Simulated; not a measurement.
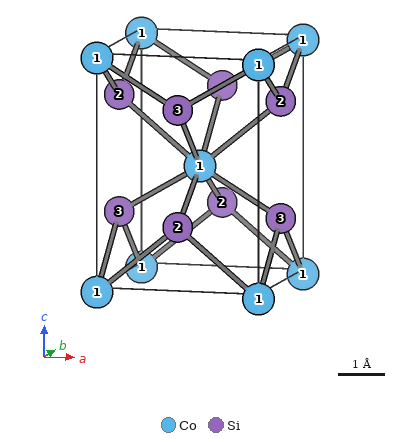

*The structure (ball-and-stick view of the cell 2 times as large as that of the calculation, set on its symmetry axes, seen slightly off an axis; atoms are numbered from 1 in the order of the input).*

## CoSi2: single-point calculation

CoSi2 (I4mm, 3 atoms in the cell), computed with DFT PBEsol, scalar-relativistic, plane waves, PAW, PAW set soft_1, no spin polarisation.

The structure derives from an entry of the Crystallography Open Database. Figures and captions count atoms from 1; the log counts them from 0 in places.

Input
```yaml
crystal:
  lattice:
    - [0.0, 2.5899443453, 2.5899443453]
    - [2.5899443453, 0.0, 2.5899443453]
    - [2.5899443453, 2.5899443453, 0.0]
  atoms:
    - { symbol: Co, position: [0.0200930866, -0.0200930866, -0.0200930866] }
    - { symbol: Si, position: [0.2289184659, 0.2710815341, 0.2710815341] }
    - { symbol: Si, position: [0.7289184659, 0.7710815341, 0.7710815341] }
basis:
  ecutwfc: 520.0
kpoints:
  mp_grid: { grid: [14, 14, 14] }
hamiltonian:
  xc: pbesol
  pseudopotentials: { kind: paw, paw: { folder: soft_1 } }
scf:
  occupations: { method: gaussian, width: 0.15 }
output:
  forces: true
  stress: true
  eigenvalues: true
  write_density: true
  write_potential: true
  elf: true
  volumetric_format: npy
```

Launched with:
```bash
dft run input.yaml --threads 2 --pin off --max-ram 4096MiB --backend cpu --events-out ev --progress --plain --runs-dir out
```

Log
```
Warning: [file] the record states the generating functional pbe (its physics header spells it `PBE`), which answers neither for hamiltonian.xc's functional nor for the pbesol family's — results may be inconsistent (PPs are generated against a specific XC)
Warning: [file] the record states the generating functional pbe (its physics header spells it `PBE`), which answers neither for hamiltonian.xc's functional nor for the pbesol family's — results may be inconsistent (PPs are generated against a specific XC)
Engine: dft, aarch64-unknown-linux-gnu
Pseudopotentials: kind: paw
Pseudopotential: Co, paw, valence charge 17, recommended cutoff 420 eV (normal), [file]
Pseudopotential: Si, paw, valence charge 4, recommended cutoff 420 eV (normal), [file]
Functional definition: PBEsol
  exchange = pbesol_x
  correlation = pbesol_c
Crystal: 3 atoms, lattice volume = 34.746 Å³
Basis set: ecut = 520 eV, 941 PW (Γ), exchange–correlation on 60×60×60 points (8 copies of the dense FFT grid, shifted against one another)
Bands: 17, of which v1, the nominal top of the filled ones, is band 13 counted from 1 (12 counted from 0)
Symmetry: 8 space group operations
Space group: I4mm (ITA 107), of the structure as read, at distance tolerance 3.3e-5 Å
k-points: 244 of 2744 (time reversal used)
Non-local potential: Co, projectors of the file, l = 0: 3, l = 1: 2, l = 2: 3, l = 3: 1
Non-local potential: Si, projectors of the file, l = 0: 2, l = 1: 2, l = 2: 1
PAW form: soft (Blöchl's): semilocal exchange-correlation on the pseudo side does not see the compensation charge
PAW frozen core: Co, regenerated for the run's functional, and the local potential with it (the file was generated under x = pbe(κ = 0.804, μ = 0.2195149727645171), c = pbe(β = 0.06672455060314922))
PAW frozen core: Si, regenerated for the run's functional, and the local potential with it (the file was generated under x = pbe(κ = 0.804, μ = 0.2195149727645171), c = pbe(β = 0.06672455060314922))
PAW one-centre angular grid: Co, 590 points (default); XC on 64 Gauss nodes
PAW one-centre angular grid: Si, 110 points (default); XC on 64 Gauss nodes
Initial density: superposition of atomic densities (chi_scale 0.1, normalization cell, long waves kept (reshape's long-wave potential 0.00 eV rms))
Initial wavefunctions: pseudopotential atomic-orbital guess
Functional: x = pbesol(κ = 0.804, μ = 0.12345679012345678), c = pbesol(β = 0.046)
SCF iter   1: F=—  HF=-6338.471723 eV  |F-HF|=—  |Δ(HF+E_count)|=         —  Δρ=1.37e-1  dr2=7.35e0  ethr=3.10e-3  ⟨swp⟩=5.1  Hψ=21512  notcnv=0
preconditioner: auto → Kerker (q_TF=auto, 2.583 Å⁻¹)  [metal: Δε(μ)=0.042 eV  Ē_g=9.512 eV  σ=0.150 eV  W_gap=0.15  n_scr=14 (ndim 8)  ℏωp=26.0 eV  f_vac=0.000  D(μ)=1.05/eV (n_scr^D=8)]
SCF iter   2: F=—  HF=-6337.735733 eV  |F-HF|=—  |Δ(HF+E_count)|=   7.36e-1  Δρ=6.10e-2  dr2=1.97e0  ethr=3.10e-3  ⟨swp⟩=2.4  Hψ=8380  notcnv=0  defer=69
SCF iter   3: F=—  HF=-6337.247180 eV  |F-HF|=—  |Δ(HF+E_count)|=   4.89e-1  Δρ=2.35e-2  dr2=2.48e-1  ethr=3.10e-3  ⟨swp⟩=2.4  Hψ=7280  notcnv=0  defer=69
SCF iter   4: F=—  HF=-6337.215468 eV  |F-HF|=—  |Δ(HF+E_count)|=   3.17e-2  Δρ=1.00e-2  dr2=2.42e-2  ethr=9.92e-4  ⟨swp⟩=2.0  Hψ=6981  notcnv=0  defer=69
SCF iter   5: F=—  HF=-6337.215710 eV  |F-HF|=—  |Δ(HF+E_count)|=   2.42e-4  Δρ=4.18e-3  dr2=6.86e-3  ethr=9.68e-5  ⟨swp⟩=1.1  Hψ=4439  notcnv=0  defer=67
SCF iter   6: F=—  HF=-6337.214881 eV  |F-HF|=—  |Δ(HF+E_count)|=   8.29e-4  Δρ=1.30e-3  dr2=7.64e-4  ethr=2.74e-5  ⟨swp⟩=1.0  Hψ=4128  notcnv=0  defer=67
SCF iter   7: F=—  HF=-6337.214770 eV  |F-HF|=—  |Δ(HF+E_count)|=   1.11e-4  Δρ=1.59e-4  dr2=1.41e-5  ethr=3.06e-6  ⟨swp⟩=2.2  Hψ=6171  notcnv=0  defer=67
SCF iter   8: F=—  HF=-6337.214772 eV  |F-HF|=—  |Δ(HF+E_count)|=   1.75e-6  Δρ=2.20e-5  dr2=1.74e-7  ethr=5.66e-8  ⟨swp⟩=2.3  Hψ=5523  notcnv=0  defer=67
SCF iter   9: F=-6337.214772 eV  HF=-6337.214772 eV  |F-HF|=2.15e-9  |Δ(HF+E_count)|=   3.07e-8  Δρ=4.37e-6  dr2=6.28e-9  ethr=4.00e-10  ⟨swp⟩=10.1  Hψ=31458  notcnv=0
SCF 1 converged in 9 iterations: F = -6337.214772 eV  dr2 = 6.28e-9
  greatest PAW one-centre occupation: 1.001 electrons in one spin orbital (limit 2), on the Co atom at site 0 (counted from 0), in its partial waves of l = 1
```

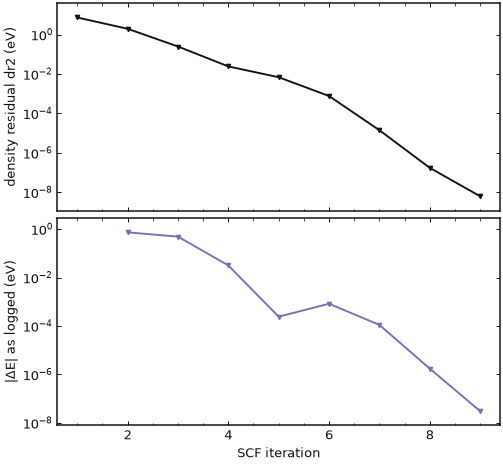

*Convergence of the self-consistent field: density residual dr2 and size of the energy change against the SCF iteration.*

The residual falls at every step.

```
SCF converged after 9 iterations
Free energy (F): -6337.214772 eV
Harris-Foulkes:  -6337.214772 eV  (|F-HF|=2.15e-9)
Internal energy: -6337.203671 eV  (E = F + TS)
E sigma→0 (E₀):  -6337.209222 eV
Entropy (-TS):   -0.011101 eV (-3.700 meV/atom)
Fermi energy:    14.485922 eV
--- Per-component energies (eV) ---
  E_band       = -251.081870
  E_kinetic    = 392.513189
  E_local      = -3806.543307  (includes V_loc(G=0)·N_el)
  E_nonlocal   = 484.653358
  E_hartree    = 1733.860026
  E_xc         = -211.521717
  E_vxc        = -224.656776  (∫ρ·V_xc dr)
  E_paw        = -2538.366131  (= ΣΔE_a)
  E_vpaw       = -564.765755  (= ΣTr[D̂ρ^β])
  E_aug_tail   = -0.000054  (compensation charges beyond the density's cutoff)
  E_ewald      = -2392.050577
  E_core_change = 0.251541  (= ΣΔE_core)
  E_smearing   = -0.011101  (= −TS)
  E_closure    = 0.000000  (closes the sum)
  Σ components = -6337.214772   (vs F -6337.214772, Δ=0.00e0)
--- Forces (eV/Å), atoms counted from 1 ---
  atom   1  Co     3.50701978     0.00000000     0.00000000
  atom   2  Si    -1.75350020    -0.00000000    -0.00000000
  atom   3  Si    -1.75350020    -0.00000000     0.00000000
  max |Σ_I F_I| component: 1.94e-5 eV/Å
--- Stress (GPa, compression-positive) ---
       19.804865      -0.000000       0.000000
        0.000000      23.652122       0.000000
        0.000000       0.000000      23.652122
  P = ⅓ Tr σ = 22.3697 GPa (223.697 kbar)
--- Band table (eV; the first three rows and the last of 244) ---
  k-point 0: bands = ["-80.1675", "-43.6696", "-43.6696", "-43.6184", "0.5407", "9.8111", "9.9249", "9.9249", "12.0788", "12.1515", "15.9972", "17.4678", "17.4678", "18.0267", "18.6307", "18.6576", "18.6576"]
  k-point 1: bands = ["-80.1675", "-43.6698", "-43.6697", "-43.6185", "0.6245", "9.6975", "9.8999", "9.9538", "12.0506", "12.1254", "15.9168", "16.6601", "17.1971", "17.6689", "18.9625", "19.0228", "19.6241"]
  k-point 2: bands = ["-80.1674", "-43.6702", "-43.6698", "-43.6188", "0.8747", "9.2306", "9.9723", "10.0342", "11.9836", "12.0635", "14.9761", "16.3582", "16.6790", "17.3098", "19.2392", "19.2632", "19.9463"]
  k-point 243: bands = ["-80.1672", "-43.6731", "-43.6725", "-43.6201", "5.7696", "6.2926", "7.5407", "8.2808", "11.6992", "11.9800", "12.0281", "12.6026", "13.6558", "17.9308", "19.1601", "19.8418", "22.0972"]
```

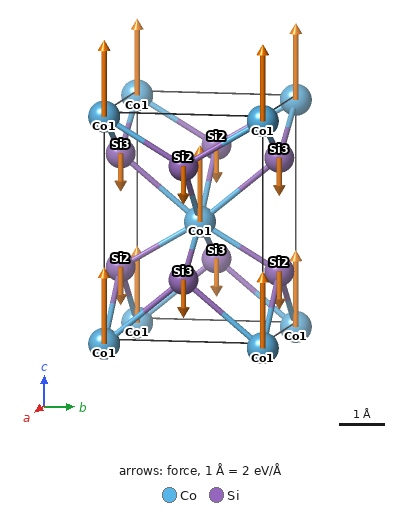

*Forces on the atoms as orange arrows (ball-and-stick view of the cell 2 times as large as that of the calculation, set on its symmetry axes, seen slightly off an axis; atoms are numbered from 1 in the order of the input).*

The largest act on Co1 (3.51 eV/Å); Si2, Si3 (1.75 eV/Å). The geometry is not a stationary point of this energy.

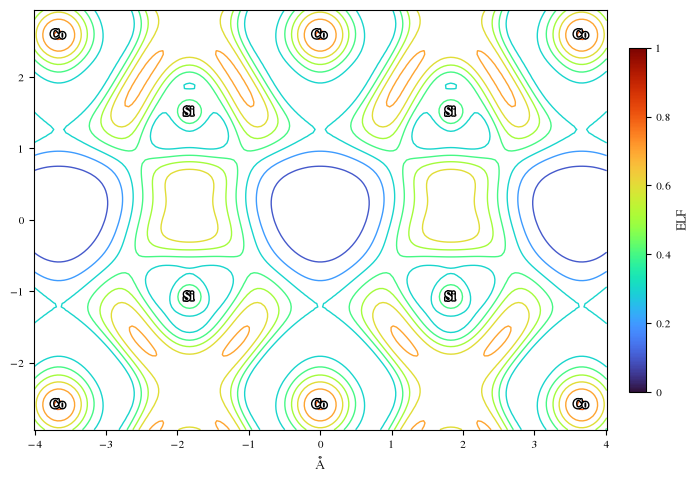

*Electron localisation function on the (100) plane of the conventional cell.*

The section cuts through Co and Si sites. Co–Si (2.13 Å): the ELF is about 0.50 at the midpoint. Co–Si (2.37 Å): the ELF is about 0.50 at the midpoint. The strong features right at Co lie inside the PAW spheres (semicore, d or f shells) and say nothing about bonding. The fields are those of the smooth PAW valence density.

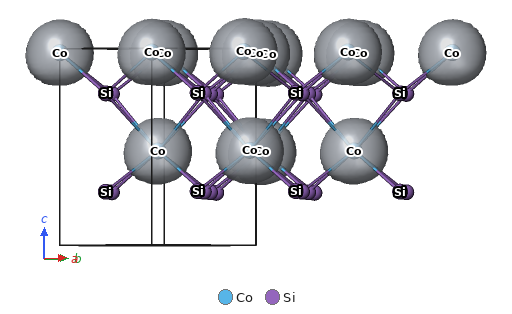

*Isosurface of the valence electron density at 0.8 e/Å³ (grey), seen at an oblique angle. Sticks mark near contacts. The outline is the cell set on symmetry axes.*

At this value the density breaks into separate islands; it holds about 60 % of the electrons treated as valence (semicore included). It is pinched off along the Co–Si (2.13 Å) and Co–Si (2.37 Å) contacts. On the grid the lowest density along these lines, outside the cores, is 0.56 e/Å³ (Co–Si, 2.13 Å) and 0.44 e/Å³ (Co–Si, 2.37 Å).

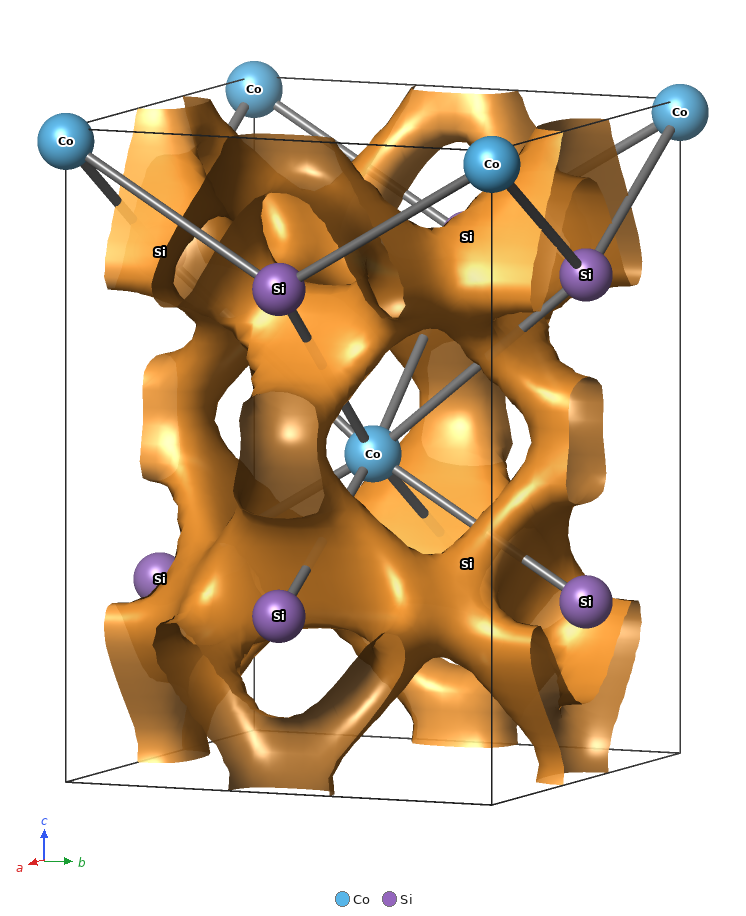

*Isosurface of the electron localisation function at 0.6 (orange), seen slightly off an axis. Core shells and regions of very low density are left out. Sticks mark near contacts. The outline is the cell set on symmetry axes.*

Profiles from the grid: Co–Si (2.13 Å): the ELF is about 0.50 at the midpoint. Co–Si (2.37 Å): the ELF peaks at about 0.70 between the atoms.

Key numbers

- outcome: converged
- space group (tolerance 0.01 Å): I4mm (107)
- electrons treated: 25
- free energy: −6337.2148 eV
- Fermi energy: 14.486 eV
- gap on the k-point mesh: none (metallic)
- pressure: 22.37 GPa
- largest force (length of the vector): 3.507 eV/Å
- hardware: 2 threads of Arm Neoverse N1, 98 GiB of memory available, shared host
- wall time: 23 s (CPU time 46 s)
- peak memory: 0.49 GiB

Remarks

Warnings of the run: the PAW datasets were made with another functional. The run has no spin polarisation, so a magnetic state may lie lower. The cell is under a pressure of 22 GPa at this level, so it is not at its equilibrium volume.
